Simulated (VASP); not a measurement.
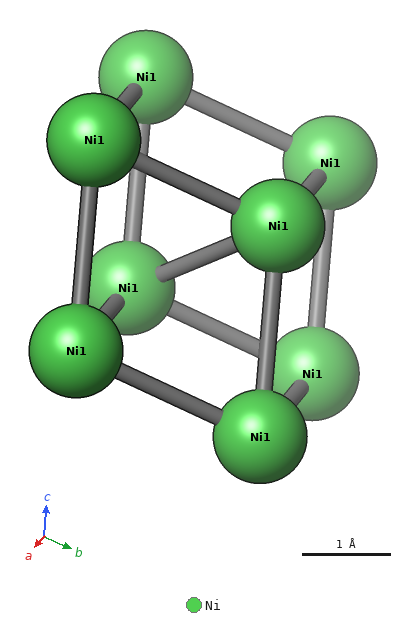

Fig. 1: The structure as given in the input (ball-and-stick view of the cell of the calculation, seen slightly off an axis; atoms are numbered from 1 in the order of the input). Near neighbours in the crystal (not all of them lie inside the picture): Ni has 8 Ni at 2.38 to 2.41 Å.

# Density-of-states run of Ni

System: Ni (P-1, 1 atom in the cell).
Method: Kohn-Sham DFT of a periodic cell, BEEF-vdW, VASP PAW PBE potentials, recommended, spin-polarised (VASP 6.6.1).

The structure derives from a Materials Project entry. It belongs to a series of runs on one base structure; here: cell strained at random at fixed volume.

### INCAR
```
ENCUT = 520.000000
SIGMA = 0.020000
ZAB_VDW = -1.886700
EDIFF = 1.00e-06
ALGO = Normal
GGA = BF
PREC = Accurate
ISIF = 2
ISMEAR = -1
ISPIN = 2
LMAXMIX = 4
LORBIT = 10
NBANDS = 15
NELM = 150
LASPH = .TRUE.
LCHARG = .FALSE.
LUSE_VDW = .TRUE.
LWAVE = .FALSE.
LREAL = .FALSE.
MAGMOM = 1*1.0000
```

### KPOINTS
```
KPOINTS created by Atomic Simulation Environment
0
Gamma
13 13 13
0 0 0
```

### POSCAR
```
Ni
 1.0000000000000000
     2.3841470000000000    0.0000000000000000    0.0000000000000000
    -0.7990912560818280    2.2585877796062275    0.0000000000000000
    -0.8147973590325062   -1.1249679101833052    1.9680237263616354
 Ni 
   1
Cartesian
  2.3668842225454214 -0.0052981162661272  0.0141126981417393
```

Command:
```bash
python run.py
```

### OSZICAR
```
N       E                     dE             d eps       ncg     rms          rms(c)
DAV:   1     0.370684480821E+02    0.37068E+02   -0.41967E+03 69712   0.869E+02
DAV:   2    -0.146092851563E+01   -0.38529E+02   -0.35885E+02 74676   0.165E+02
DAV:   3    -0.292738087400E+01   -0.14665E+01   -0.14497E+01 81867   0.314E+01
DAV:   4    -0.293553570809E+01   -0.81548E-02   -0.81535E-02 80503   0.226E+00
DAV:   5    -0.293561789681E+01   -0.82189E-04   -0.82187E-04 83738   0.201E-01    0.812E+00
DAV:   6    -0.260227991114E+01    0.33334E+00   -0.62816E+00 94465   0.274E+01    0.491E+00
DAV:   7    -0.244765297029E+01    0.15463E+00   -0.10820E+00 89840   0.106E+01    0.225E+00
DAV:   8    -0.242958133870E+01    0.18072E-01   -0.20704E-02 87098   0.119E+00    0.859E-01
DAV:   9    -0.242889294842E+01    0.68839E-03   -0.51485E-04 98610   0.149E-01    0.141E-01
DAV:  10    -0.242881941656E+01    0.73532E-04   -0.68856E-05 94833   0.509E-02    0.277E-02
DAV:  11    -0.242882859042E+01   -0.91739E-05   -0.10873E-05 96648   0.203E-02    0.245E-02
DAV:  12    -0.242882825366E+01    0.33676E-06   -0.15921E-06 88739   0.911E-03
   1 F= -.24288283E+01 E0= -.24278109E+01  d E =-.203469E-02  mag=     0.5822
```

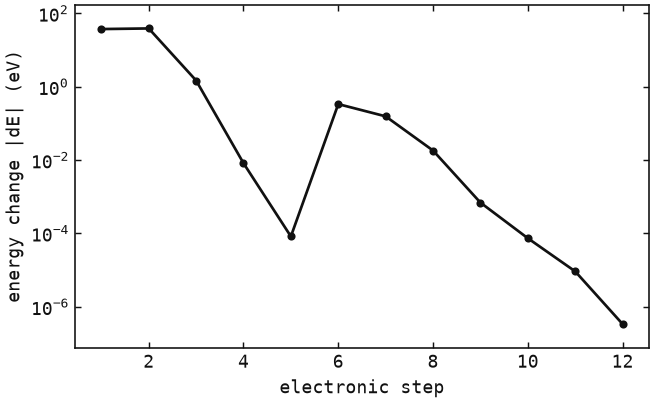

Fig. 2: Convergence of the self-consistent field: energy change |dE| against the electronic step. It takes 12 electronic steps. The density is held fixed in the first few steps, and dE rises again when its update begins.

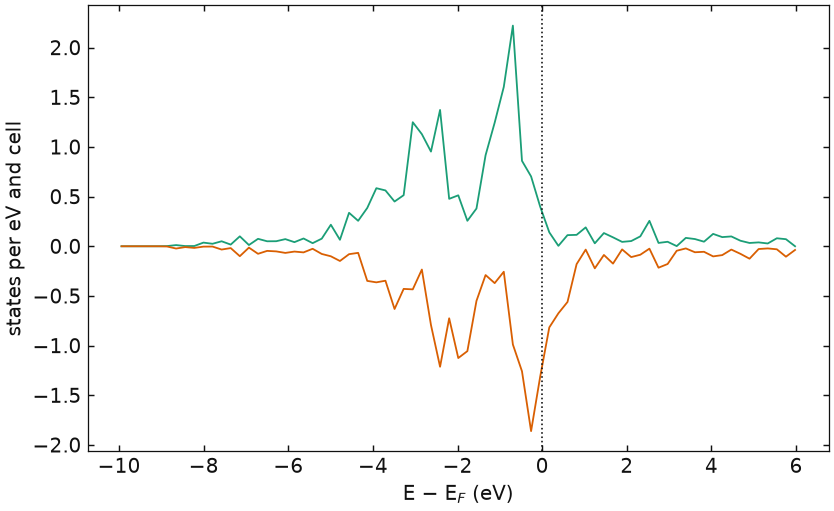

Fig. 3: Density of states from the levels on the mesh of the run, whose fine structure reflects that mesh, with energies from the Fermi level of the run (spin down drawn downwards). At the top of the window the curve may fall because the computed bands end.

### Summary

```tsv
quantity	value
outcome	converged
space group (tolerance 0.01 Å)	P-1 (2)
electrons treated	10
free energy	−2.4288 eV
Fermi energy of the self-consistent step	9.312 eV
gap on the k-point mesh	none (metallic)
net moment of the cell	0.58 μB
pressure	10.77 GPa
largest force (length of the vector)	under 0.001 eV/Å
hardware	1 thread of Intel Xeon (Sapphire Rapids), 256 GiB of memory available, shared host
wall time	3.6 min
peak memory	0.46 GiB
```

### Remarks

The cell is under a pressure of 10.8 GPa at this level, so it is not at its equilibrium volume.
